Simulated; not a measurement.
# Band structure of TaS₂

A single layer of TaS₂ with a hexagonal cell, 3.1 Å from its lowest to its highest nuclei; a = 3.331 Å in the plane. The plot shows bands taken from an r²SCAN calculation with spin–orbit coupling by the program (a plane-wave cutoff of 500 eV and 12 × 12 × 1 k-points). Zero is the Fermi level.

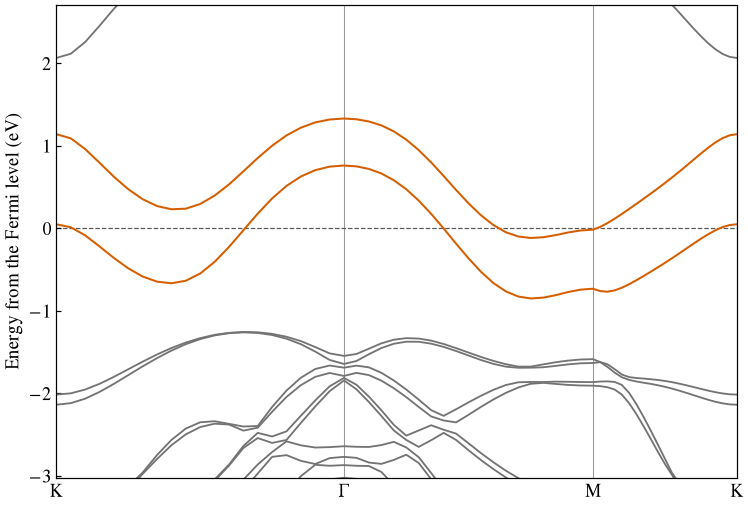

There is no gap: two bands pass through the Fermi level on the path. The lowest of them runs from −0.85 eV between M and Γ (about 25 % of the way from M) to 0.76 eV at Γ. Another, higher up, runs from −0.12 eV between M and Γ (about 25 % of the way from M) to 1.33 eV at Γ.

Cost of the run (SCF and bands, r2SCAN, spin-orbit, TaS2, 3 atoms, k-mesh 12×12×1, cutoff 500 eV): 7.5 min of wall time on 2 threads of Arm Neoverse V2, shared host.
